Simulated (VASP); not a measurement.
# How the atoms of GeSe vibrate

GeSe (space group Pnma, No. 62); a = 11.270 Å, b = 3.897 Å and c = 4.477 Å. Drawn are two of the zone-centre modes. The arrows give direction and relative size of each atom's displacement. Modes computed with PBE in VASP (2 × 6 × 6 k-points), at the computed lattice constants.

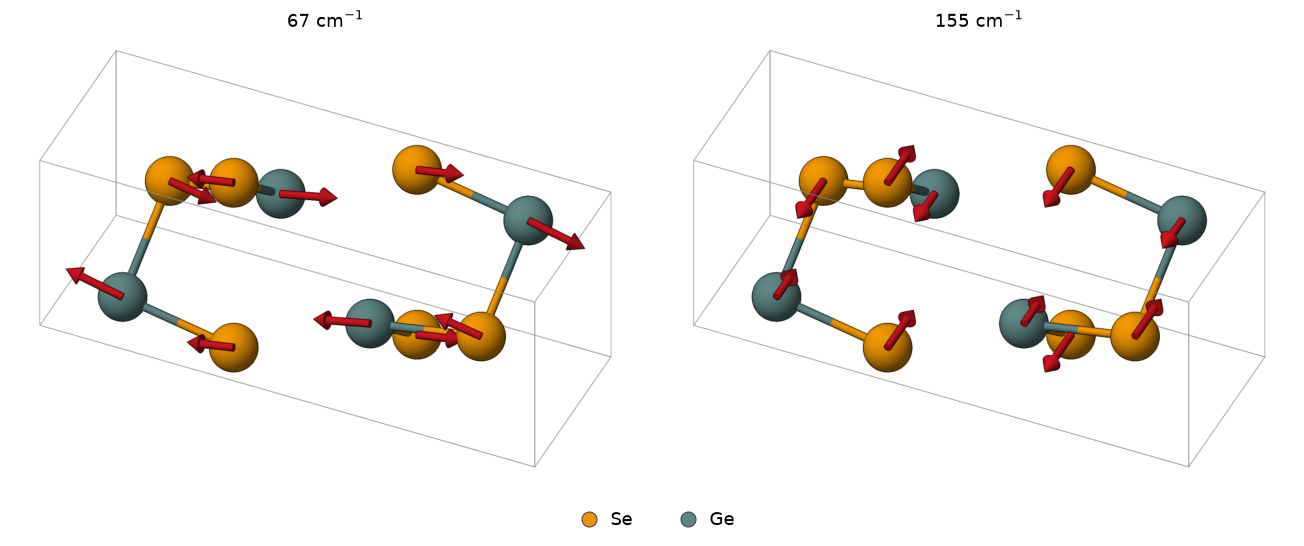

- The mode at 67 cm⁻¹: Ge has 58 % of the kinetic energy.
- The mode at 155 cm⁻¹: Se has 66 % of the kinetic energy.

Its layers are held together partly by dispersion forces, which PBE leaves out, so spacings and soft modes between them are uncertain.

The run (VASP, finite displacements, PBE, GeSe, 8 atoms, k-mesh 2×6×6, cutoff 450 eV) took 5.7 min on 8 MPI ranks of AMD EPYC 7R43 (Zen 3), shared host.
